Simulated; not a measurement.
**ZrHO (octet): correlated methods under varied settings**

Aim: run ZrHO (octet) at one geometry under a spread of methods and options, and see what each costs and gives.

Program: an electronic-structure code, Gaussian basis. Level of theory: the settings change from run to run. These are calculated values, not measurements.

34 further runs of the same task are left out: 12 for a known fault of the program, 9 that didn't finish, 13 set aside as unsound or not needed.

### 1 The geometry

The geometry is a PBE0/def2-TZVP stationary point (not a proven minimum) of the parent state, kept for this charge and spin. No spin-orbit coupling is included. Elements past krypton take def2 core potentials.

3 atoms, charge 0, spin multiplicity 8.

Atoms are counted from 1 here; the program's logs count them from 0.

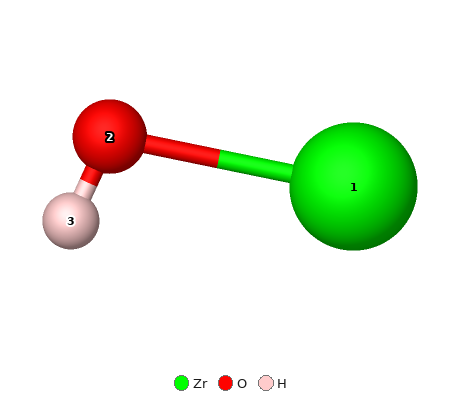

The geometry (zirconium green, oxygen red, hydrogen pink); atoms are numbered from 1 in the order of the file.

### 2 HF/def2-SVP

Contents of in.yaml:

```yaml
crystal:
  periodic: [false, false, false]
  atoms:
    - {symbol: Zr, position_ang: [0.000000, -0.236551, 1.833008]}
    - {symbol: O, position_ang: [0.000000, -0.352513, -0.784724]}
    - {symbol: H, position_ang: [0.000000, 0.589064, -1.048284]}
basis:
  gaussian: {orbitals: def2-SVP}
magnetization: {spin_polarized: true, initial_magnetization: 7}
hamiltonian: {xc: hf}
output: {forces: true, orbitals: {seedname: orbitals}}
```

Command:

```sh
$ dft run in.yaml --threads 1 --pin off --events-out ev --progress --plain --max-ram 2393MiB
```

Standard output:

```text
Functional definition: HF
  name "HF"
  cite "Fock, Z. Phys. 61, 126 (1930) doi:10.1007/BF01340294"
  parent pbe
  exchange = exact_x
  correlation = 0
512 factors; integrals over basis functions are off by at most 9.0e-4 eV
mean field evaluation 1: about -3299.1206 eV, gradient 2.7e1 eV
mean field evaluation 2: about -3299.2013 eV, gradient 2.7e1 eV
mean field evaluation 4: about -3304.8295 eV, gradient 3.7e0 eV
mean field evaluation 8: about -3305.7198 eV, gradient 8.3e-1 eV
mean field evaluation 16: about -3305.9108 eV, gradient 2.0e-1 eV
mean field evaluation 32: about -3304.6930 eV, gradient 2.6e0 eV
mean field evaluation 64: about -3305.9365 eV, gradient 3.1e-2 eV
mean field evaluation 96: about -3305.9344 eV, gradient 9.3e-3 eV
mean field evaluation 128: about -3305.8418 eV, gradient 2.3e-1 eV
mean field evaluation 160: about -3305.9104 eV, gradient 3.2e-1 eV
mean field evaluation 192: about -3305.6443 eV, gradient 2.5e-1 eV
mean field evaluation 224: about -3304.8875 eV, gradient 1.4e0 eV
mean field evaluation 256: about -3305.8178 eV, gradient 5.2e0 eV
mean field evaluation 288: about -3305.9149 eV, gradient 3.0e-1 eV
mean field evaluation 320: about -3304.8963 eV, gradient 7.8e0 eV
mean field evaluation 352: about -3305.5751 eV, gradient 3.8e-1 eV
mean field evaluation 384: about -3304.7677 eV, gradient 4.7e-1 eV
mean field evaluation 416: about -3304.6294 eV, gradient 7.6e-1 eV
mean field evaluation 448: about -3304.3827 eV, gradient 9.6e0 eV
mean field evaluation 480: about -3304.8077 eV, gradient 1.3e0 eV
mean field evaluation 512: about -3304.6967 eV, gradient 1.9e-1 eV
mean field evaluation 544: about -3305.9247 eV, gradient 1.3e-1 eV
mean field evaluation 576: about -3304.8287 eV, gradient 2.2e-1 eV
mean field evaluation 608: about -3304.5204 eV, gradient 1.2e0 eV
mean field evaluation 640: about -3303.6012 eV, gradient 1.3e1 eV
mean field evaluation 672: about -3305.4661 eV, gradient 5.6e-1 eV
mean field evaluation 704: about -3305.9140 eV, gradient 2.3e-1 eV
mean field evaluation 736: about -3290.0871 eV, gradient 3.3e1 eV
mean field -3305.93868860 eV, -121.4910059605 hartree, gradient 1.2e-6 eV, S^2 15.763474; 10 other end points of the search recorded, 0 dependent functions left out
the calculation of the forces begins
reference -3305.93868860 eV, -121.4910059605 hartree; 14, 7 occupied and 36, 43 virtual orbitals, 512 factors
Total energy: -3305.93868860 eV, -121.4910059605 hartree
Atom 0 at     0.000000    -0.236551     1.833008 Å, force     0.000000     0.062216     1.509922 eV/Å
Atom 1 at     0.000000    -0.352513    -0.784724 Å, force    -0.000000    -7.735270     0.650858 eV/Å
Atom 2 at     0.000000     0.589064    -1.048284 Å, force    -0.000000     7.673053    -2.160779 eV/Å
Dipole moment:     0.000000    -0.132405    -0.669147 e Å
```

It took 4.2 s on 1 thread of Arm Neoverse V1, shared host.

From the report: ⟨S²⟩ of the determinant 15.763 (pure octet: 15.75).

### 3 CCSD(T)/def2-SVP

in.yaml: that of step 2 with these lines changed.

```diff
@@ -9,3 +9,4 @@
 magnetization: {spin_polarized: true, initial_magnetization: 7}
-hamiltonian: {xc: hf}
-output: {forces: true, orbitals: {seedname: orbitals}}
+hamiltonian: {xc: {name: PBE}, pseudopotentials: {relativity: scalar}}
+correlation: {method: ccsd_t, electrons: all, diis_vectors: 12}
+scf: {lower_state_search: light}
```

Same command.

Standard output:

```text
Functional definition: PBE
  name "PBE"
  cite "Perdew, Burke & Ernzerhof, Phys. Rev. Lett. 77, 3865 (1996) doi:10.1103/PhysRevLett.77.3865"
  parent pbe
  parameter kappa = 0.804
  parameter beta = 0.06672455060314922
  exchange = pbe_x(kappa = kappa, mu = beta*pi^2/3)
  correlation = pbe_c(beta = beta)
512 factors; integrals over basis functions are off by at most 9.0e-4 eV
mean field evaluation 1: about -3315.9005 eV, gradient 2.9e1 eV
mean field evaluation 2: about -3315.8964 eV, gradient 2.9e1 eV
mean field evaluation 4: about -3317.8273 eV, gradient 2.4e1 eV
mean field evaluation 8: about -3325.8173 eV, gradient 1.7e0 eV
mean field evaluation 16: about -3325.8481 eV, gradient 5.4e-3 eV
mean field evaluation 32: about -3324.1331 eV, gradient 9.3e0 eV
mean field evaluation 64: about -3325.8156 eV, gradient 2.8e-2 eV
mean field evaluation 96: about -3325.7458 eV, gradient 2.2e0 eV
mean field evaluation 128: about -3325.8361 eV, gradient 6.2e-2 eV
mean field evaluation 160: about -3325.2324 eV, gradient 1.7e-1 eV
mean field evaluation 192: about -3325.7917 eV, gradient 1.2e0 eV
mean field -3325.84807839 eV, -122.2226625402 hartree, gradient 7.2e-6 eV, S^2 15.752571; 8 other end points of the search recorded, 0 dependent functions left out
reference -3306.62931100 eV, -121.5163858655 hartree; 14, 7 occupied and 36, 43 virtual orbitals, 512 factors
second order -7.71112472 eV of doubles, -0.36276980 eV of singles
cycle   1  -8.39899284 eV  change   -3.2e-1 eV  update   5.2e-2
cycle   2  -8.53543597 eV  change   -1.4e-1 eV  update   3.4e-2
cycle   3  -8.61283518 eV  change   -7.7e-2 eV  update   2.3e-2
cycle   4  -8.62318312 eV  change   -1.0e-2 eV  update   1.5e-2
cycle   5  -8.62619186 eV  change   -3.0e-3 eV  update   7.4e-3
cycle   6  -8.63089977 eV  change   -4.7e-3 eV  update   4.3e-3
cycle   7  -8.63179857 eV  change   -9.0e-4 eV  update   2.5e-3
cycle   8  -8.63171681 eV  change    8.2e-5 eV  update   1.8e-3
cycle   9  -8.63215849 eV  change   -4.4e-4 eV  update   1.5e-3
cycle  10  -8.63237911 eV  change   -2.2e-4 eV  update   1.1e-3
cycle  11  -8.63264518 eV  change   -2.7e-4 eV  update   5.8e-4
cycle  12  -8.63274861 eV  change   -1.0e-4 eV  update   2.8e-4
cycle  13  -8.63274389 eV  change    4.7e-6 eV  update   1.5e-4
cycle  14  -8.63273592 eV  change    8.0e-6 eV  update   8.9e-5
cycle  15  -8.63273533 eV  change    5.8e-7 eV  update   5.4e-5
cycle  16  -8.63273808 eV  change   -2.7e-6 eV  update   3.7e-5
cycle  17  -8.63273759 eV  change    4.9e-7 eV  update   2.7e-5
cycle  18  -8.63273917 eV  change   -1.6e-6 eV  update   2.3e-5
perturbative correction -0.14925016 eV, -0.0054848424 hartree
Total energy: -3315.41130034 eV, -121.8391180211 hartree
Relativity: scalar
```

It took 22 s on 1 thread of Arm Neoverse V1, shared host.

From the report: ⟨S²⟩ of the determinant 15.753 (pure octet: 15.75); correlation -8.7820 eV; T1 0.046; largest double amplitude 0.04. The orbitals are Kohn-Sham ones, so correlation energy and T1 don't compare with those on Hartree-Fock orbitals.

### 4 CCSD/def2-SVP

Contents of in.yaml:

```yaml
crystal:
  periodic: [false, false, false]
  atoms:
    - {symbol: Zr, position_ang: [0.000000, -0.236551, 1.833008]}
    - {symbol: O, position_ang: [0.000000, -0.352513, -0.784724]}
    - {symbol: H, position_ang: [0.000000, 0.589064, -1.048284]}
basis:
  gaussian: {orbitals: def2-SVP}
magnetization: {spin_polarized: false, initial_magnetization: 7}
hamiltonian: {xc: {name: PBE}}
correlation: {method: ccsd, electrons: outside_noble_gas}
output: {forces: true}
```

Same command.

Standard output:

```text
Functional definition: PBE
  name "PBE"
  cite "Perdew, Burke & Ernzerhof, Phys. Rev. Lett. 77, 3865 (1996) doi:10.1103/PhysRevLett.77.3865"
  parent pbe
  parameter kappa = 0.804
  parameter beta = 0.06672455060314922
  exchange = pbe_x(kappa = kappa, mu = beta*pi^2/3)
  correlation = pbe_c(beta = beta)
512 factors; integrals over basis functions are off by at most 9.0e-4 eV
mean field evaluation 1: about -3312.9994 eV, gradient 3.7e1 eV
mean field evaluation 2: about -3312.9957 eV, gradient 3.7e1 eV
mean field evaluation 4: about -3313.5955 eV, gradient 3.1e1 eV
mean field evaluation 8: about -3323.5477 eV, gradient 7.6e0 eV
mean field evaluation 16: about -3324.3884 eV, gradient 1.4e0 eV
mean field evaluation 32: about -3324.0632 eV, gradient 2.1e0 eV
mean field evaluation 64: about -3324.3901 eV, gradient 1.0e-2 eV
mean field evaluation 96: about -3323.0032 eV, gradient 9.5e0 eV
mean field evaluation 128: about -3324.4230 eV, gradient 1.9e-2 eV
mean field evaluation 160: about -3324.0632 eV, gradient 2.1e0 eV
mean field evaluation 192: about -3323.9721 eV, gradient 8.4e-1 eV
mean field -3324.42302786 eV, -122.1702928991 hartree, gradient 1.5e-6 eV, S^2 15.750000; 8 other end points of the search recorded, 0 dependent functions left out
mean field evaluation 224: about -3303.4879 eV, gradient 1.0e1 eV
mean field evaluation 256: about -3305.8486 eV, gradient 5.1e-1 eV
mean field evaluation 288: about -3305.9346 eV, gradient 2.4e-2 eV
mean field evaluation 320: about -3305.9330 eV, gradient 2.1e-1 eV
mean field evaluation 352: about -3305.6698 eV, gradient 3.2e-3 eV
mean field evaluation 384: about -3305.2131 eV, gradient 2.2e0 eV
mean field evaluation 416: about -3305.2349 eV, gradient 1.9e0 eV
5 core orbitals not correlated, not the lowest: weight in the atoms' cores, before any rotation towards them, 0.587 or more for the frozen orbitals, at most 0.461 for the correlated occupied ones
reference -3305.05654381 eV, -121.4585877371 hartree; 9, 2 occupied and 36, 43 virtual orbitals, 512 factors
second order -4.01185635 eV of doubles, -0.38284157 eV of singles
cycle   1  -4.87201190 eV  change   -4.7e-1 eV  update   5.8e-2
cycle   2  -5.03436122 eV  change   -1.6e-1 eV  update   3.4e-2
cycle   3  -5.06353351 eV  change   -2.9e-2 eV  update   2.0e-2
cycle   4  -5.06821439 eV  change   -4.7e-3 eV  update   1.2e-2
cycle   5  -5.07307591 eV  change   -4.9e-3 eV  update   7.2e-3
cycle   6  -5.07501946 eV  change   -1.9e-3 eV  update   3.7e-3
cycle   7  -5.07657109 eV  change   -1.6e-3 eV  update   2.3e-3
cycle   8  -5.07671816 eV  change   -1.5e-4 eV  update   1.6e-3
cycle   9  -5.07657535 eV  change    1.4e-4 eV  update   1.2e-3
cycle  10  -5.07711048 eV  change   -5.4e-4 eV  update   8.4e-4
cycle  11  -5.07717326 eV  change   -6.3e-5 eV  update   5.5e-4
cycle  12  -5.07724542 eV  change   -7.2e-5 eV  update   3.9e-4
cycle  13  -5.07710511 eV  change    1.4e-4 eV  update   3.0e-4
cycle  14  -5.07716459 eV  change   -5.9e-5 eV  update   2.5e-4
cycle  15  -5.07718525 eV  change   -2.1e-5 eV  update   2.1e-4
cycle  16  -5.07721507 eV  change   -3.0e-5 eV  update   1.6e-4
cycle  17  -5.07720507 eV  change    1.0e-5 eV  update   1.2e-4
cycle  18  -5.07720218 eV  change    2.9e-6 eV  update   8.8e-5
cycle  19  -5.07720971 eV  change   -7.5e-6 eV  update   7.2e-5
cycle  20  -5.07720900 eV  change    7.1e-7 eV  update   6.4e-5
cycle  21  -5.07720781 eV  change    1.2e-6 eV  update   5.5e-5
cycle  22  -5.07720872 eV  change   -9.0e-7 eV  update   4.9e-5
cycle  23  -5.07721317 eV  change   -4.5e-6 eV  update   4.2e-5
cycle  24  -5.07721560 eV  change   -2.4e-6 eV  update   3.1e-5
cycle  25  -5.07721293 eV  change    2.7e-6 eV  update   2.1e-5
cycle  26  -5.07721119 eV  change    1.7e-6 eV  update   1.4e-5
cycle  27  -5.07721039 eV  change    8.0e-7 eV  update   9.8e-6
cycle  28  -5.07720999 eV  change    4.0e-7 eV  update   7.9e-6
cycle  29  -5.07720921 eV  change    7.8e-7 eV  update   6.7e-6
cycle  30  -5.07720858 eV  change    6.3e-7 eV  update   5.7e-6
cycle  31  -5.07720810 eV  change    4.8e-7 eV  update   4.8e-6
cycle  32  -5.07720807 eV  change    3.7e-8 eV  update   4.0e-6
cycle  33  -5.07720770 eV  change    3.7e-7 eV  update   3.0e-6
cycle  34  -5.07720758 eV  change    1.1e-7 eV  update   2.3e-6
cycle  35  -5.07720735 eV  change    2.3e-7 eV  update   1.8e-6
cycle  36  -5.07720714 eV  change    2.1e-7 eV  update   1.6e-6
cycle  37  -5.07720683 eV  change    3.1e-7 eV  update   1.4e-6
cycle  38  -5.07720662 eV  change    2.1e-7 eV  update   1.3e-6
cycle  39  -5.07720637 eV  change    2.5e-7 eV  update   1.2e-6
cycle  40  -5.07720626 eV  change    1.1e-7 eV  update   9.6e-7
cycle  41  -5.07720614 eV  change    1.1e-7 eV  update   7.2e-7
cycle  42  -5.07720627 eV  change   -1.2e-7 eV  update   5.5e-7
cycle  43  -5.07720642 eV  change   -1.5e-7 eV  update   4.2e-7
cycle  44  -5.07720651 eV  change   -9.7e-8 eV  update   3.1e-7
cycle  45  -5.07720654 eV  change   -2.4e-8 eV  update   2.3e-7
cycle  46  -5.07720657 eV  change   -3.4e-8 eV  update   1.7e-7
cycle  47  -5.07720665 eV  change   -7.4e-8 eV  update   1.3e-7
cycle  48  -5.07720663 eV  change    1.9e-8 eV  update   9.5e-8
cycle  49  -5.07720664 eV  change   -9.6e-9 eV  update   7.2e-8
cycle  50  -5.07720663 eV  change    2.2e-9 eV  update   5.7e-8
cycle  51  -5.07720664 eV  change   -2.7e-9 eV  update   4.7e-8
cycle  52  -5.07720663 eV  change    8.6e-9 eV  update   4.0e-8
cycle  53  -5.07720663 eV  change   -4.5e-9 eV  update   3.6e-8
cycle  54  -5.07720664 eV  change   -6.5e-9 eV  update   3.3e-8
cycle   1  -5.07720641 eV  update   6.6e-8
cycle   2  -5.07720636 eV  change    4.8e-8 eV  update   3.4e-8
cycle   3  -5.07720636 eV  change    4.0e-9 eV  update   2.4e-8
cycle   4  -5.07720636 eV  change   -1.6e-9 eV  update   2.1e-8
cycle   5  -5.07720636 eV  change    1.3e-9 eV  update   1.8e-8
cycle   6  -5.07720636 eV  change   6.7e-10 eV  update   1.5e-8
the calculation of the forces begins
Total energy: -3310.13375016 eV, -121.6451716292 hartree
Atom 0 at     0.000000    -0.236551     1.833008 Å, force     0.000000     0.059920     1.468461 eV/Å
Atom 1 at     0.000000    -0.352513    -0.784724 Å, force    -0.000000    -7.998350     0.767879 eV/Å
Atom 2 at     0.000000     0.589064    -1.048284 Å, force     0.000000     7.938430    -2.236340 eV/Å
Dipole moment:    -0.000000    -0.115980    -0.673860 e Å
```

It took 34 s on 1 thread of Arm Neoverse V1, shared host.

From the report: correlation -5.0772 eV; T1 0.066; largest double amplitude 0.05. The orbitals are Kohn-Sham ones, so correlation energy and T1 don't compare with those on Hartree-Fock orbitals.

[end of part 1 of 2]
